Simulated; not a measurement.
**Run report: SrMoO₄, geometry relaxation (part 1 of 2)**

The run: geometry relaxation of SrMoO₄ (I4₁/a, 12 atoms in the cell). Method and program: DFT, r2SCAN, plane waves, PAW, Ueff = 2 eV on Mo d, no spin polarisation.

The structure derives from a Materials Project entry.

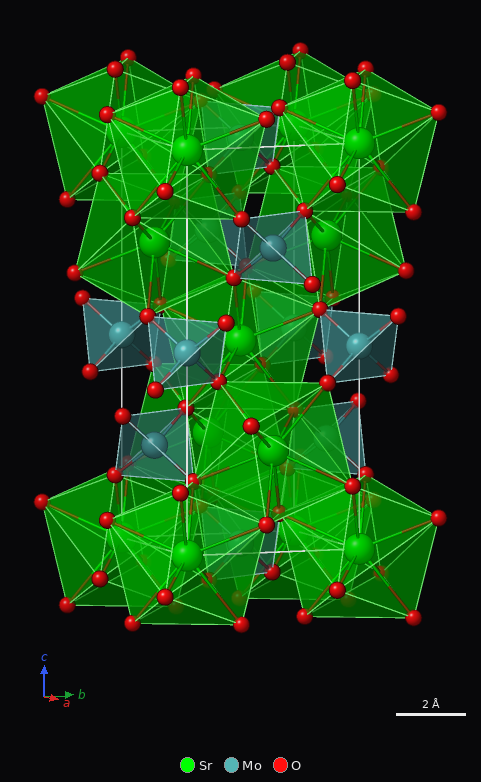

**Figure 1.** The input geometry (polyhedral view of the cell 2 times as large as that of the calculation, set on its symmetry axes, seen slightly off an axis; polyhedra are completed across the faces of the cell).

Input
```yaml
crystal:
  lattice:
    - [-2.7041664606, 2.7041664606, 5.9904487099]
    - [2.7041664606, -2.7041664606, 5.9904487099]
    - [2.7041664606, 2.7041664606, -5.9904487099]
  atoms:
    - { symbol: Sr, position: [0.0, 0.0, 0.0] }
    - { symbol: Sr, position: [0.75, 0.25, 0.5] }
    - { symbol: Mo, position: [0.5, 0.5, 0.0] }
    - { symbol: Mo, position: [0.25, 0.75, 0.5] }
    - { symbol: O, position: [0.03036182, 0.43255632, 0.12585917] }
    - { symbol: O, position: [0.44330285, 0.34549735, 0.62585917] }
    - { symbol: O, position: [0.09549735, 0.96963818, 0.4021945] }
    - { symbol: O, position: [0.56744368, 0.69330285, 0.5978055] }
    - { symbol: O, position: [0.18255632, 0.55669715, 0.9021945] }
    - { symbol: O, position: [0.71963818, 0.81744368, 0.37414083] }
    - { symbol: O, position: [0.30669715, 0.90450265, 0.87414083] }
    - { symbol: O, position: [0.65450265, 0.28036182, 0.0978055] }
basis:
  ecutwfc: 500
kpoints:
  mp_grid: { grid: [6, 6, 6] }
hamiltonian:
  xc: r2scan
  hubbard: { sites: [{ species: Mo, l: d, u_eff: 2.0 }], double_counting: fll }
scf:
  occupations: { method: gaussian, width: 0.02 }
output:
  forces: true
  eigenvalues: true
  stress: true
relax:
  adjacent_minimum: "off"
  f_tol: 0.005
  max_steps: 80
  cell: { stress_tol: 0.05 }
```

Run on 8 threads of Intel Xeon (Sapphire Rapids), 32 GiB of memory available, shared host.

Command:
```bash
dft run input.yaml --threads 8 --pin off --max-ram 14336MiB --backend cpu --events-out ev --progress --plain --runs-dir out
```

Output
```
Sr: projections on atomic orbitals take those of the free atom [Ar 3d10] 4s2 4p6 5s2, of charge +0.00 (hamiltonian.pseudopotentials.projection_atoms); the dataset's partial waves leave at most 2.8e-6 of an orbital's norm unspanned inside its sphere
Mo: projections on atomic orbitals take those of the free atom [Ar 3d10] 4s2 4p6 4d5 5s1, of charge +0.00 (hamiltonian.pseudopotentials.projection_atoms); the dataset's partial waves leave at most 6.0e-6 of an orbital's norm unspanned inside its sphere
O: projections on atomic orbitals take those of the free atom [He] 2s2 2p4, of charge +0.00 (hamiltonian.pseudopotentials.projection_atoms); the dataset's partial waves leave at most 1.9e-8 of an orbital's norm unspanned inside its sphere
Engine: dft, x86_64-unknown-linux-gnu
Pseudopotentials: kind: paw
Pseudopotential: Sr, paw, valence charge 10, recommended cutoff 500 eV (meta_gga), Sr.paw
Pseudopotential: Mo, paw, valence charge 14, recommended cutoff 500 eV (meta_gga), Mo.paw
Pseudopotential: O, paw, valence charge 6, recommended cutoff 500 eV (meta_gga), O.paw
Functional definition: r2SCAN
  parameter k0 = 0.174
  parameter k1 = 0.065
  parameter a1 = 4.9479
  exchange = r2scan_x(k0 = k0, k1 = k1, a1 = a1)
  correlation = r2scan_c
Crystal: 12 atoms, lattice volume = 175.221 Å³
Basis set: ecut = 500 eV, 4373 PW (Γ), exchange–correlation on 216×216×216 points (64 copies of the dense FFT grid, shifted against one another)
Bands: 60, of which v1, the nominal top of the filled ones, is band 48 counted from 1 (47 counted from 0)
Symmetry: 8 space group operations
Space group: I41/a (ITA 88), of the structure as read, at distance tolerance 5.6e-5 Å
k-points: 36 of 216
Non-local potential: Sr, projectors of the file, l = 0: 3, l = 1: 2, l = 2: 2
Non-local potential: Mo, projectors of the file, l = 0: 3, l = 1: 2, l = 2: 2, l = 3: 1
Non-local potential: O, projectors of the file, l = 0: 2, l = 1: 2, l = 2: 1
PAW form: soft (Blöchl's): semilocal exchange-correlation on the pseudo side does not see the compensation charge
PAW frozen core: Sr, regenerated for the run's functional (the file was generated under x = pbe(κ = 0.804, μ = 0.2195149727645171), c = pbe(β = 0.06672455060314922))
PAW frozen core: Mo, regenerated for the run's functional (the file was generated under x = pbe(κ = 0.804, μ = 0.2195149727645171), c = pbe(β = 0.06672455060314922))
PAW frozen core: O, regenerated for the run's functional (the file was generated under x = pbe(κ = 0.804, μ = 0.2195149727645171), c = pbe(β = 0.06672455060314922))
PAW one-centre angular grid: Sr, 302 points (default); XC on 160 Gauss nodes
PAW one-centre angular grid: Mo, 590 points (default); XC on 160 Gauss nodes
PAW one-centre angular grid: O, 302 points (default); XC on 160 Gauss nodes
Initial density: superposition of atomic densities (chi_scale 0.1, normalization cell, long waves of neutral atoms under a Hubbard term (reshape's long-wave potential 0.03 eV rms, cloud 2.61 Å wide))
Initial wavefunctions: pseudopotential atomic-orbital guess
Functional: x = r2scan, c = r2scan; τ floored in thin density (d = 2e-4 eV/Å³)
SCF iter   1: F=—  HF=-21611.231438 eV  |F-HF|=—  |Δ(HF+E_count)|=         —  Δρ=1.16e-1  dr2=4.34e1  dr2_τ=3.03e0  ethr=3.10e-3  ⟨swp⟩=10.8  Hψ=11471  notcnv=0  defer=1
preconditioner: auto → Resta (q_TF=auto, 2.468 Å⁻¹)  ε∞=3.7  [insulator: Δε(μ)=6.263 eV  Ē_g=14.900 eV  σ=0.020 eV  W_gap=1.00  n_scr=36 (ndim 8)  ℏωp=24.5 eV  f_vac=0.000  D(μ)=0.00/eV (n_scr^D=0)  ε∞_Penn≈3.7]
SCF iter   2: F=—  HF=-21602.470791 eV  |F-HF|=—  |Δ(HF+E_count)|=    8.76e0  Δρ=5.90e-2  dr2=4.34e0  dr2_τ=2.44e0  ethr=3.10e-3  ⟨swp⟩=4.0  Hψ=4892  notcnv=0  defer=288
SCF iter   3: F=—  HF=-21601.994852 eV  |F-HF|=—  |Δ(HF+E_count)|=   4.76e-1  Δρ=2.36e-2  dr2=1.37e0  dr2_τ=6.10e-2  ethr=3.10e-3  ⟨swp⟩=2.2  Hψ=3289  notcnv=0  defer=288
SCF iter   4: F=—  HF=-21601.807983 eV  |F-HF|=—  |Δ(HF+E_count)|=   1.87e-1  Δρ=1.14e-2  dr2=2.55e-1  dr2_τ=1.59e-2  ethr=1.43e-3  ⟨swp⟩=2.4  Hψ=3232  notcnv=0  defer=288
SCF iter   5: F=—  HF=-21601.765966 eV  |F-HF|=—  |Δ(HF+E_count)|=   4.20e-2  Δρ=2.61e-3  dr2=1.82e-2  dr2_τ=5.50e-4  ethr=2.66e-4  ⟨swp⟩=2.4  Hψ=3160  notcnv=0  defer=288
SCF iter   6: F=—  HF=-21601.763817 eV  |F-HF|=—  |Δ(HF+E_count)|=   2.15e-3  Δρ=4.32e-4  dr2=6.36e-4  dr2_τ=3.14e-5  ethr=1.90e-5  ⟨swp⟩=2.1  Hψ=3408  notcnv=0  defer=288
SCF iter   7: F=—  HF=-21601.763775 eV  |F-HF|=—  |Δ(HF+E_count)|=   4.19e-5  Δρ=1.39e-4  dr2=5.24e-5  dr2_τ=5.40e-6  ethr=6.63e-7  ⟨swp⟩=2.0  Hψ=3247  notcnv=0  defer=288
SCF iter   8: F=—  HF=-21601.764031 eV  |F-HF|=—  |Δ(HF+E_count)|=   2.56e-4  Δρ=3.88e-5  dr2=4.35e-6  dr2_τ=6.89e-7  ethr=5.46e-8  ⟨swp⟩=2.9  Hψ=4219  notcnv=0  defer=288
SCF iter   9: F=—  HF=-21601.764030 eV  |F-HF|=—  |Δ(HF+E_count)|=   6.10e-7  Δρ=6.47e-6  dr2=1.07e-7  dr2_τ=7.08e-9  ethr=4.53e-9  ⟨swp⟩=2.0  Hψ=2292  notcnv=0  defer=288
SCF iter  10: F=-21601.764030 eV  HF=-21601.764030 eV  |F-HF|=3.71e-9  |Δ(HF+E_count)|=   1.17e-9  Δρ=1.71e-6  dr2=6.73e-9  dr2_τ=4.89e-10  ethr=1.04e-10  ⟨swp⟩=16.8  Hψ=12181  notcnv=0
SCF 1 converged in 10 iterations: F = -21601.764030 eV  dr2 = 6.73e-9
  greatest PAW one-centre occupation: 0.997 electrons in one spin orbital (limit 2), on the Mo atom at site 3 (counted from 0), in its partial waves of l = 0
relax step   1: F+E_penalty+E_count = -21601.76403046 eV  Δ(F+E_penalty+E_count) = +0.000e0 eV  max|allowed force component| = 7.722e-2 eV/Å  Δτ_max = 0.0000 Å  P = +0.507 GPa  Ω = 175.221 Å³  (10 SCF iters, dr2 threshold 1.00e-7 eV, accepted)
Crystal: 12 atoms, lattice volume = 175.586 Å³
Basis set: ecut = 500 eV, 4405 PW (Γ), exchange–correlation on 216×216×216 points (64 copies of the dense FFT grid, shifted against one another)
Initial density: handed on by an earlier stage of this run
Initial wavefunctions: those handed on with the density
iter 1 solved again at ethr=2.82e-7 eV; its pass at ethr=3.10e-3 eV (dr2=2.70e-4 eV) is discarded
SCF iter   1: F=—  HF=-21601.764419 eV  |F-HF|=—  |Δ(HF+E_count)|=         —  Δρ=4.10e-4  dr2=2.24e-4  dr2_τ=1.22e-3  ethr=2.82e-7  ⟨swp⟩=2.3  Hψ=8125  notcnv=0
preconditioner: auto → Resta (q_TF=auto, 2.467 Å⁻¹)  ε∞=4.3  [insulator: Δε(μ)=4.187 eV  Ē_g=13.390 eV  σ=0.020 eV  W_gap=1.00  n_scr=36 (ndim 8)  ℏωp=24.4 eV  f_vac=0.052  D(μ)=0.00/eV (n_scr^D=0)  ε∞_Penn≈4.3]
SCF iter   2: F=—  HF=-21601.764950 eV  |F-HF|=—  |Δ(HF+E_count)|=   5.31e-4  Δρ=1.57e-4  dr2=3.94e-5  dr2_τ=8.63e-6  ethr=2.33e-7  ⟨swp⟩=2.0  Hψ=3983  notcnv=0
SCF iter   3: F=—  HF=-21601.764951 eV  |F-HF|=—  |Δ(HF+E_count)|=   3.05e-7  Δρ=8.18e-5  dr2=1.37e-5  dr2_τ=1.05e-6  ethr=4.10e-8  ⟨swp⟩=1.4  Hψ=2722  notcnv=0
SCF iter   4: F=—  HF=-21601.764950 eV  |F-HF|=—  |Δ(HF+E_count)|=   7.69e-7  Δρ=2.72e-5  dr2=1.46e-6  dr2_τ=2.31e-7  ethr=1.42e-8  ⟨swp⟩=3.0  Hψ=3761  notcnv=0
SCF iter   5: F=-21601.764950 eV  HF=-21601.764950 eV  |F-HF|=6.53e-9  |Δ(HF+E_count)|=   9.26e-8  Δρ=7.64e-6  dr2=1.14e-7  dr2_τ=1.16e-8  ethr=8.10e-10  ⟨swp⟩=7.9  Hψ=9832  notcnv=0
SCF 2 converged in 5 iterations: F = -21601.764950 eV  dr2 = 1.14e-7
relax step   2: F+E_penalty+E_count = -21601.76494984 eV  Δ(F+E_penalty+E_count) = -9.194e-4 eV  max|allowed force component| = 7.220e-3 eV/Å  Δτ_max = 0.0012 Å  P = -0.003 GPa  Ω = 175.586 Å³  energy of the carried Pulay correction = -1.664e-4 eV  (5 SCF iters, dr2 threshold 7.78e-7 eV, accepted)
Crystal: 12 atoms, lattice volume = 175.417 Å³
Basis set: ecut = 500 eV, 4389 PW (Γ), exchange–correlation on 216×216×216 points (64 copies of the dense FFT grid, shifted against one another)
iter 1 solved again at ethr=1.50e-7 eV; its pass at ethr=3.10e-3 eV (dr2=1.44e-4 eV) is discarded
SCF iter   1: F=—  HF=-21601.764735 eV  |F-HF|=—  |Δ(HF+E_count)|=         —  Δρ=2.10e-4  dr2=1.41e-4  dr2_τ=8.23e-4  ethr=1.50e-7  ⟨swp⟩=3.0  Hψ=8180  notcnv=0
preconditioner: auto → Resta (q_TF=auto, 2.468 Å⁻¹)  ε∞=4.3  [insulator: Δε(μ)=4.189 eV  Ē_g=13.394 eV  σ=0.020 eV  W_gap=1.00  n_scr=36 (ndim 8)  ℏωp=24.4 eV  f_vac=0.052  D(μ)=0.00/eV (n_scr^D=0)  ε∞_Penn≈4.3]
SCF iter   2: F=—  HF=-21601.764797 eV  |F-HF|=—  |Δ(HF+E_count)|=   6.13e-5  Δρ=1.17e-4  dr2=1.98e-5  dr2_τ=7.86e-6  ethr=1.47e-7  ⟨swp⟩=2.0  Hψ=3473  notcnv=0
SCF iter   3: F=—  HF=-21601.764796 eV  |F-HF|=—  |Δ(HF+E_count)|=   7.20e-7  Δρ=5.30e-5  dr2=7.08e-6  dr2_τ=5.20e-7  ethr=2.06e-8  ⟨swp⟩=2.0  Hψ=2871  notcnv=0
SCF iter   4: F=—  HF=-21601.765052 eV  |F-HF|=—  |Δ(HF+E_count)|=   2.56e-4  Δρ=1.59e-5  dr2=4.26e-7  dr2_τ=5.79e-8  ethr=7.38e-9  ⟨swp⟩=3.0  Hψ=3744  notcnv=0
SCF iter   5: F=—  HF=-21601.765052 eV  |F-HF|=—  |Δ(HF+E_count)|=   1.15e-7  Δρ=4.95e-6  dr2=4.49e-8  dr2_τ=3.44e-9  ethr=4.44e-10  ⟨swp⟩=2.2  Hψ=3289  notcnv=0
SCF iter   6: F=-21601.765052 eV  HF=-21601.765052 eV  |F-HF|=6.77e-10  |Δ(HF+E_count)|=   1.90e-8  Δρ=9.84e-7  dr2=1.88e-9  dr2_τ=1.36e-10  ethr=3.39e-12  ⟨swp⟩=5.9  Hψ=10391  notcnv=0
SCF 3 converged in 6 iterations: F = -21601.765052 eV  dr2 = 1.88e-9
relax step   3: F+E_penalty+E_count = -21601.76505166 eV  Δ(F+E_penalty+E_count) = -1.018e-4 eV  max|allowed force component| = 2.454e-3 eV/Å  Δτ_max = 0.0015 Å  P = +0.009 GPa  Ω = 175.417 Å³  energy of the carried Pulay correction = -8.961e-5 eV  (6 SCF iters, dr2 threshold 3.26e-9 eV, accepted)
Initial wavefunctions: pseudopotential atomic-orbital guess (no wavefunctions were taken with the density)
iter 1 solved again at ethr=6.97e-7 eV; its pass at ethr=3.10e-3 eV (dr2=6.69e-4 eV) is discarded
SCF iter   1: F=—  HF=-21601.764881 eV  |F-HF|=—  |Δ(HF+E_count)|=         —  Δρ=5.17e-5  dr2=1.01e-7  dr2_τ=2.60e-8  ethr=6.97e-7  ⟨swp⟩=3.8  Hψ=15639  notcnv=0
eigensolver tolerance schedule: the retry pair's looser diagonalisation over-reported the residual by 6597.13 of it (diagonalisation noise at an unbounded share of the residual, at the tolerance the schedule requests for it); recorded, not acted on — ethr = c·dr2/N_el stays at c = 1.0e-1
preconditioner: auto → Resta (q_TF=auto, 2.468 Å⁻¹)  ε∞=4.3  [insulator: Δε(μ)=4.186 eV  Ē_g=13.391 eV  σ=0.020 eV  W_gap=1.00  n_scr=36 (ndim 8)  ℏωp=24.4 eV  f_vac=0.052  D(μ)=0.00/eV (n_scr^D=0)  ε∞_Penn≈4.3]
SCF iter   2: F=—  HF=-21601.765159 eV  |F-HF|=—  |Δ(HF+E_count)|=   2.78e-4  Δρ=2.61e-5  dr2=3.15e-8  dr2_τ=6.90e-7  ethr=1.06e-10  ⟨swp⟩=4.0  Hψ=5896  notcnv=0
SCF iter   3: F=—  HF=-21601.765160 eV  |F-HF|=—  |Δ(HF+E_count)|=   1.88e-7  Δρ=9.67e-6  dr2=7.48e-9  dr2_τ=9.31e-8  ethr=3.28e-11  ⟨swp⟩=2.0  Hψ=3528  notcnv=0
SCF iter   4: F=—  HF=-21601.765160 eV  |F-HF|=—  |Δ(HF+E_count)|=   2.54e-8  Δρ=9.10e-7  dr2=8.36e-10  dr2_τ=8.54e-10  ethr=7.79e-12  ⟨swp⟩=2.0  Hψ=3491  notcnv=0
SCF iter   5: F=-21601.765160 eV  HF=-21601.765160 eV  |F-HF|=1.09e-11  |Δ(HF+E_count)|=  1.78e-10  Δρ=1.89e-7  dr2=5.81e-11  dr2_τ=8.34e-12  ethr=1.00e-12  ⟨swp⟩=3.9  Hψ=9550  notcnv=0
SCF 4 converged in 5 iterations: F = -21601.765160 eV  dr2 = 5.81e-11
relax step   4: F+E_penalty+E_count = -21601.76515958 eV  Δ(F+E_penalty+E_count) = -1.079e-4 eV  max|allowed force component| = 2.466e-3 eV/Å  Δτ_max = 0.0000 Å  P = +0.008 GPa  Ω = 175.417 Å³  stress off target by 1.13e-2 GPa  SCF on the basis re-selected at this cell (its energy is not comparable with the rows above)  (5 SCF iters)
```

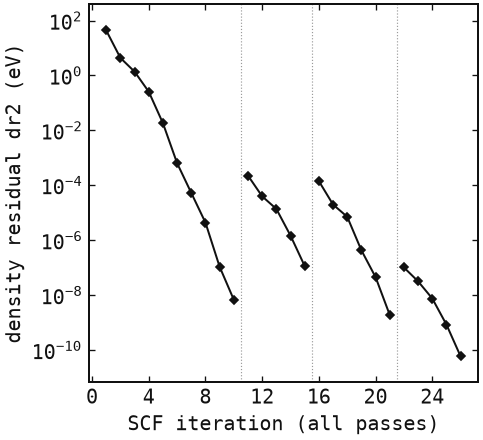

**Figure 2.** Convergence of the self-consistent field: density residual dr2 against the SCF iteration. The dotted lines part the SCF passes of the relaxation: geometry steps, rejected trials and re-solves on a re-selected basis. The passes take 10, 5, 6 and 5 iterations.

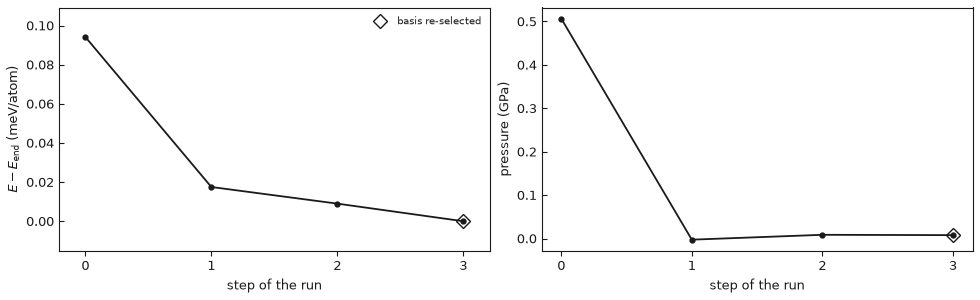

**Figure 3.** Progress of the relaxation, step by step (the first geometry is step 0 here and step 1 in the log). After 2 geometry steps the energy has fallen by 0.1 meV per atom. The largest force component goes from 0.077 to 0.0025 eV/Å. Pressure: 0.51 GPa at the start and 0.01 GPa at the end. No atom moves by more than 0.005 Å relative to the cell. A last SCF at the same geometry on a re-selected plane-wave basis shifts the energy by next to nothing (0.0 meV per atom).

Timing: the run behind this (12 atoms in its input) took 21 s of wall time on 8 threads of Intel Xeon Platinum 8488C (Sapphire Rapids). The machine was shared, and the program was a development build.
